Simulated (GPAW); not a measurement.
# The Ga K edge of GaN

GaN in the hexagonal space group P6₃mc; a = 3.180 Å and c = 5.166 Å. Nearest to the absorbing atom are four N at 1.94 Å. The Ga K edge was computed with revPBE in GPAW, from dipole transitions into the empty bands. One of the 12 atoms of the repeated cell carries a full core hole. The lines are broadened by a Gaussian of 1.82 eV full width that widens to 3.5 eV at 25 eV.

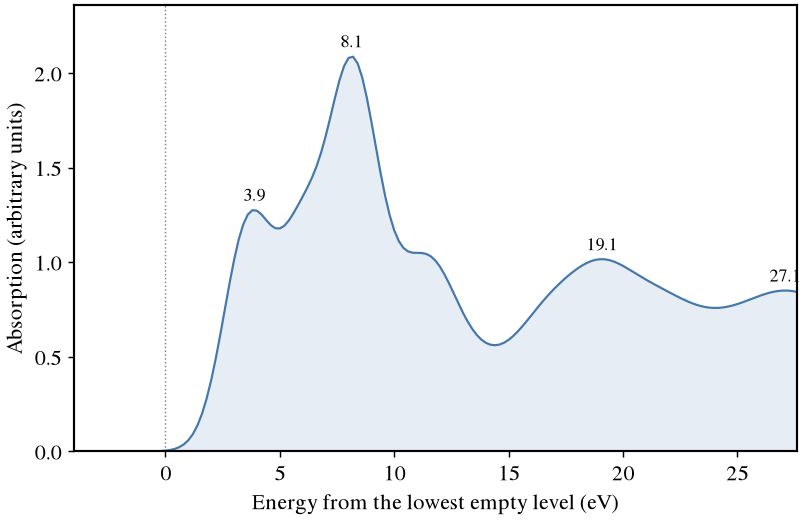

## Questions

1. Which states does this edge probe?
2. At what energy does the curve first reach half of its greatest height?

## Answers

1. The dipole rule lets the 1s electron go into empty p states of the Ga atom alone.
2. At about 3.1 eV.

The cell is small for a core hole: its images are 5.5 Å away.

Run times and hardware (GPAW, revPBE, GaN, cutoff 500 eV), all on 4 MPI ranks of Intel Xeon Platinum 8259CL at 2.50GHz (Skylake/Cascade Lake), shared host:

| run | atoms | k-mesh | spectrum's k-mesh | empty bands | core hole | wall time |
| --- | --- | --- | --- | --- | --- | --- |
| SCF | 4 | 9×9×5 | – | – | – | 25 s |
| core-level spectrum | 12 | 4×4×4 | 5×5×5 | 84 | FCH | 2.4 min |
